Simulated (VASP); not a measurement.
# The band structure of Nb₂CAs

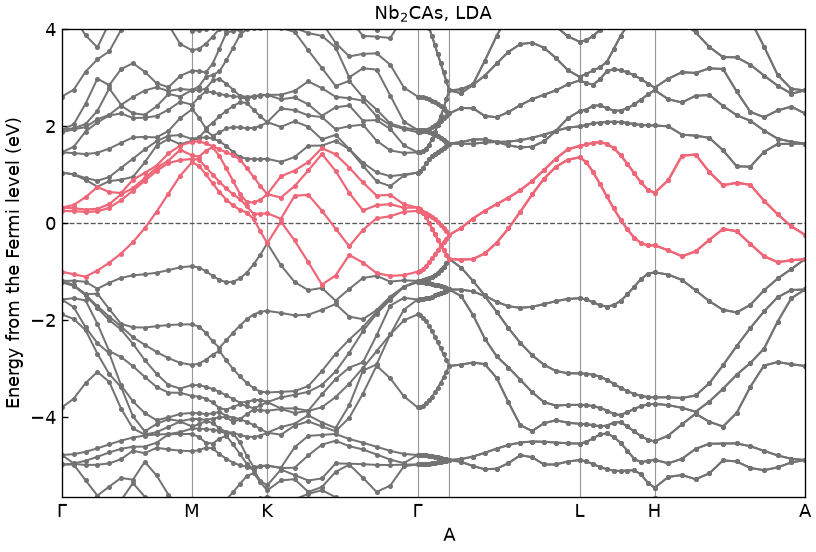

Nb₂CAs (space group P6₃/mmc, No. 194), with a = 3.312 Å and c = 11.771 Å. The plot shows bands calculated in VASP with the LDA functional (10 × 10 × 3 k-points). Dots are the computed points. Zero is the Fermi level.

Four bands cross the Fermi level on these lines, so there is no gap. The lowest of them runs from −1.27 eV between K and Γ (about 36 % of the way from K) to 1.35 eV at L. Another, higher up, runs from −0.81 eV between A and H (about 18 % of the way from A) to 1.35 eV at L. The run leaves out spin–orbit coupling, which splits some of these bands by up to a few tenths of an eV. Whether Nb₂CAs takes this structure at room conditions isn't tested here.

Run time: 80 s on 8 MPI ranks of Intel Xeon 6975P-C (Granite Rapids), shared host (VASP, SCF and bands, LDA, Nb2AsC, 8 atoms, k-mesh 10×10×3, cutoff 520 eV).
